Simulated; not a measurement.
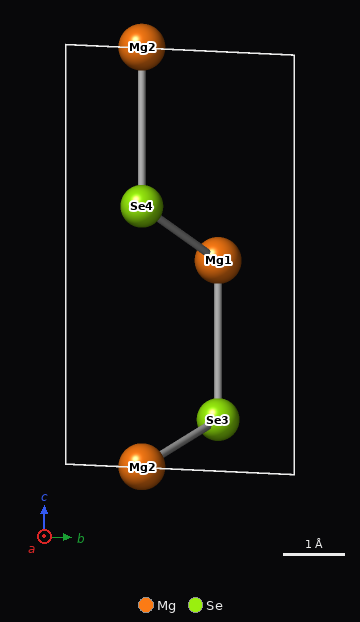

The input geometry (ball-and-stick view of the cell of the calculation, set on other vectors, along the a axis; atoms are numbered from 1 in the order of the input).

## Single-point calculation of MgSe

The run: single-point calculation of MgSe (P1, 4 atoms in the cell). Method and program: DFT LDA, scalar-relativistic, plane waves, PAW, no spin polarisation.

The structure derives from a Materials Project entry. Figures and captions count atoms from 1; the log counts them from 0 in places.

**Input**
```yaml
crystal:
  lattice:
    - [4.2751576392, 0.0729904963, 0.0729904963]
    - [-2.0743671956, 3.6658998726, 0.0267163759]
    - [0.1175556445, 0.1175556446, 6.885402038]
  atoms:
    - { symbol: Mg, position: [0.6666666667, 0.3333333333, 0.4978803711] }
    - { symbol: Mg, position: [0.3333333333, 0.6666666667, 0.9978803711] }
    - { symbol: Se, position: [0.6666666667, 0.3333333333, 0.8771196289] }
    - { symbol: Se, position: [0.3333333333, 0.6666666667, 0.3771196289] }
basis:
  ecutwfc: 520.0
kpoints:
  mp_grid: { grid: [6, 6, 4] }
hamiltonian:
  xc: lda
scf:
  occupations: { method: gaussian, width: 0.05 }
output:
  forces: true
  stress: true
  eigenvalues: true
```

Run as:
```bash
dft run input.yaml --threads 1 --pin off --max-ram 2048MiB --backend cpu --events-out ev --progress --plain --runs-dir out
```

**What the program printed**
```
Engine: dft, x86_64-unknown-linux-gnu
Pseudopotentials: kind: paw
Pseudopotential: Mg, paw, valence charge 10, recommended cutoff 420 eV (normal), Mg.paw
Pseudopotential: Se, paw, valence charge 16, recommended cutoff 420 eV (normal), Se.paw
Functional definition: SPW92
  exchange = slater_x
  correlation = pw_c
Crystal: 4 atoms, lattice volume = 108.890 Å³
Basis set: ecut = 520 eV, 2913 PW (Γ)
Bands: 32, of which v1, the nominal top of the filled ones, is band 26 counted from 1 (25 counted from 0)
Symmetry: 1 space group operations
Space group: P1 (ITA 1), of the structure as read, at distance tolerance 4.8e-5 Å
k-points: 76 of 144 (time reversal used)
Non-local potential: Mg, projectors of the file, l = 0: 3, l = 1: 2, l = 2: 1
Non-local potential: Se, projectors of the file, l = 0: 2, l = 1: 2, l = 2: 3, l = 3: 1
PAW form: soft (Blöchl's): semilocal exchange-correlation on the pseudo side does not see the compensation charge
PAW frozen core: Mg, regenerated for the run's functional, and the local potential with it (the file was generated under x = pbe(κ = 0.804, μ = 0.2195149727645171), c = pbe(β = 0.06672455060314922))
PAW frozen core: Se, regenerated for the run's functional, and the local potential with it (the file was generated under x = pbe(κ = 0.804, μ = 0.2195149727645171), c = pbe(β = 0.06672455060314922))
PAW one-centre angular grid: Mg, 110 points (default); XC on 64 Gauss nodes
PAW one-centre angular grid: Se, 590 points (default); XC on 64 Gauss nodes
Initial density: superposition of atomic densities (neutral atoms: chi_scale 0, normalization atom), corrected by the library's trained network
Initial wavefunctions: pseudopotential atomic-orbital guess
Functional: x = slater, c = lda
SCF iter   1: F=—  HF=-14574.597362 eV  |F-HF|=—  |Δ(HF+E_count)|=         —  Δρ=5.23e-3  dr2=1.30e-2  ethr=1.77e-3  ⟨swp⟩=6.3  Hψ=10725  notcnv=0
preconditioner: auto → Resta (q_TF=auto, 2.412 Å⁻¹)  ε∞=3.1  [insulator: Δε(μ)=2.168 eV  Ē_g=9.726 eV  σ=0.050 eV  W_gap=1.00  n_scr=22 (ndim 8)  ℏωp=14.2 eV  f_vac=0.126  D(μ)=0.00/eV (n_scr^D=0)  ε∞_Penn≈3.1]
SCF iter   2: F=—  HF=-14574.589478 eV  |F-HF|=—  |Δ(HF+E_count)|=   7.88e-3  Δρ=2.41e-3  dr2=3.69e-3  ethr=2.49e-5  ⟨swp⟩=2.0  Hψ=5335  notcnv=0  defer=93
SCF iter   3: F=—  HF=-14574.588578 eV  |F-HF|=—  |Δ(HF+E_count)|=   8.99e-4  Δρ=6.41e-4  dr2=4.15e-4  ethr=7.09e-6  ⟨swp⟩=2.0  Hψ=2760  notcnv=0  defer=46
automatic band count: iteration 3 solves 31 bands in place of 32: the levels show a gap, and the empty bands left out lie too high to hold charge; the band table lists the bands solved (type scf.n_extra_bands for more)
SCF iter   4: F=—  HF=-14574.588556 eV  |F-HF|=—  |Δ(HF+E_count)|=   2.21e-5  Δρ=9.57e-5  dr2=1.09e-5  ethr=7.99e-7  ⟨swp⟩=2.0  Hψ=2760  notcnv=0  defer=46
SCF iter   5: F=—  HF=-14574.588548 eV  |F-HF|=—  |Δ(HF+E_count)|=   7.87e-6  Δρ=4.49e-5  dr2=1.74e-6  ethr=2.10e-8  ⟨swp⟩=2.0  Hψ=4128  notcnv=0  defer=46
SCF iter   6: F=-14574.588550 eV  HF=-14574.588550 eV  |F-HF|=3.68e-8  |Δ(HF+E_count)|=   1.72e-6  Δρ=6.02e-6  dr2=8.26e-8  ethr=1.92e-10  ⟨swp⟩=5.2  Hψ=9815  notcnv=0
SCF 1 converged in 6 iterations: F = -14574.588550 eV  dr2 = 8.26e-8
  greatest PAW one-centre occupation: 1.000 electrons in one spin orbital (limit 2), on the Mg atom at site 1 (counted from 0), in its partial waves of l = 0
```

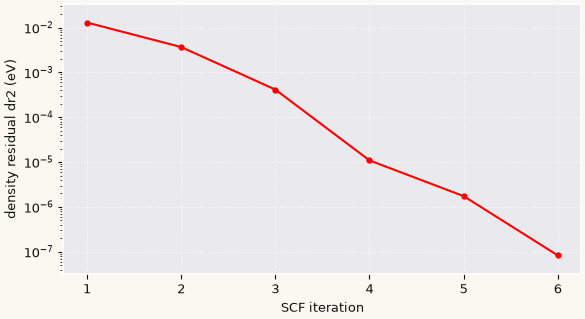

Convergence of the self-consistent field: density residual dr2 against the SCF iteration. The residual falls at every step.

```
SCF converged after 6 iterations
Free energy (F): -14574.588550 eV
Harris-Foulkes:  -14574.588550 eV  (|F-HF|=3.68e-8)
Internal energy: -14574.588550 eV  (E = F + TS)
E sigma→0 (E₀):  -14574.588550 eV
Fermi energy:    4.796121 eV
--- Per-component energies (eV) ---
  E_band       = -1578.317310
  E_kinetic    = 391.540555
  E_local      = -8936.638680  (includes V_loc(G=0)·N_el)
  E_nonlocal   = -987.244503
  E_hartree    = 3928.218782
  E_xc         = -265.340690
  E_vxc        = -272.625116  (∫ρ·V_xc dr)
  E_paw        = -4196.138376  (= ΣΔE_a)
  E_vpaw       = 370.196774  (= ΣTr[D̂ρ^β])
  E_aug_tail   = -0.000443  (compensation charges beyond the density's cutoff)
  E_ewald      = -4513.720878
  E_core_change = 4.735683  (= ΣΔE_core)
  E_smearing   = -0.000000  (= −TS)
  E_closure    = -0.000000  (closes the sum)
  Σ components = -14574.588550   (vs F -14574.588550, Δ=0.00e0)
--- Forces (eV/Å), atoms counted from 1 ---
  atom   1  Mg     0.03162969    -0.08209359     0.01043448
  atom   2  Mg    -0.18164878    -0.06528668     0.02358476
  atom   3  Se     0.20933995     0.06552923    -0.02713735
  atom   4  Se    -0.05935636     0.08181288    -0.00692879
  max |Σ_I F_I| component: 4.69e-5 eV/Å
--- Stress (GPa, compression-positive) ---
       -3.148375      -0.961212      -0.670503
       -0.961212      -3.170068      -0.666745
       -0.670503      -0.666745      -3.160623
  P = ⅓ Tr σ = -3.1597 GPa (-31.597 kbar)
--- Band table (eV; the first three rows and the last of 76) ---
  k-point 0: bands = ["-70.1753", "-70.1733", "-42.1458", "-42.1448", "-42.1440", "-42.1438", "-42.1424", "-42.1423", "-42.1388", "-42.1360", "-42.1359", "-42.1323", "-37.6051", "-37.6038", "-37.6020", "-37.6004", "-37.5950", "-37.5947", "-7.9816", "-7.4434", "0.4831", "3.1097", "3.2065", "3.5131", "3.6412", "3.7066", "5.8856", "7.2564", "10.1027", "10.4057", "10.8021"]
  k-point 1: bands = ["-70.1753", "-70.1733", "-42.1458", "-42.1448", "-42.1440", "-42.1438", "-42.1424", "-42.1423", "-42.1388", "-42.1360", "-42.1359", "-42.1323", "-37.6051", "-37.6038", "-37.6020", "-37.6005", "-37.5950", "-37.5947", "-7.9107", "-7.5314", "0.8030", "2.8546", "3.1676", "3.2629", "3.4845", "3.5785", "6.6770", "7.3788", "10.0783", "10.3998", "10.4341"]
  k-point 2: bands = ["-70.1753", "-70.1733", "-42.1458", "-42.1448", "-42.1440", "-42.1439", "-42.1424", "-42.1423", "-42.1388", "-42.1360", "-42.1359", "-42.1323", "-37.6050", "-37.6038", "-37.6021", "-37.6005", "-37.5950", "-37.5947", "-7.7319", "-7.7270", "1.6717", "1.6753", "3.2688", "3.3301", "3.4042", "3.4679", "7.4341", "7.4568", "10.2392", "10.2537", "10.3415"]
  k-point 75: bands = ["-70.1752", "-70.1733", "-42.1457", "-42.1447", "-42.1439", "-42.1438", "-42.1424", "-42.1422", "-42.1387", "-42.1359", "-42.1358", "-42.1323", "-37.6051", "-37.6048", "-37.6023", "-37.6009", "-37.5958", "-37.5951", "-7.3737", "-7.3589", "0.5829", "0.6169", "2.7039", "2.7274", "2.8357", "2.9078", "7.4213", "7.4299", "8.9804", "9.0880", "11.5925"]
```

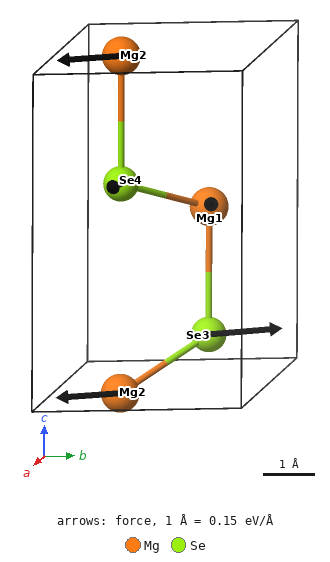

Forces on the atoms as black arrows (ball-and-stick view of the cell of the calculation, set on other vectors, seen slightly off an axis; atoms are numbered from 1 in the order of the input). The largest act on Se3 (0.22 eV/Å); Mg2 (0.19 eV/Å); Se4 (0.10 eV/Å); Mg1 (0.09 eV/Å). The geometry is not a stationary point of this energy.

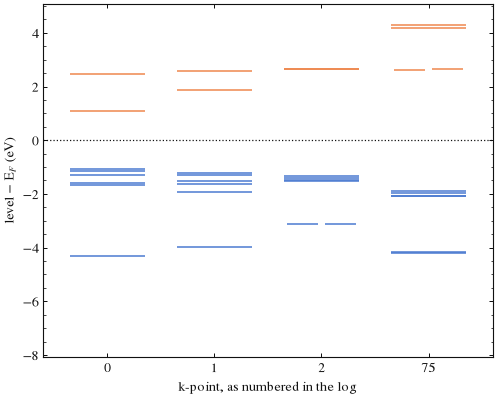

Kohn–Sham levels near the Fermi level (dotted) at the few k-points that the log prints; levels within 0.02 eV of each other stand side by side. Among these points the highest filled and lowest empty levels are 2.18 eV apart, which is the gap on the mesh.

**Key numbers**

| quantity | value |
| --- | --- |
| outcome | converged |
| space group (tolerance 0.01 Å) | P1 (1) |
| electrons treated | 52 |
| free energy | −14574.5886 eV |
| Fermi energy | 4.796 eV |
| gap on the k-point mesh | 2.18 eV |
| pressure | −3.16 GPa |
| largest force (length of the vector) | 0.221 eV/Å |
| hardware | 1 thread of Intel Xeon @ 2.50GHz (Skylake/Cascade Lake), 32 GiB of memory available, shared host |
| wall time | 22 s |
| peak memory | 0.56 GiB |
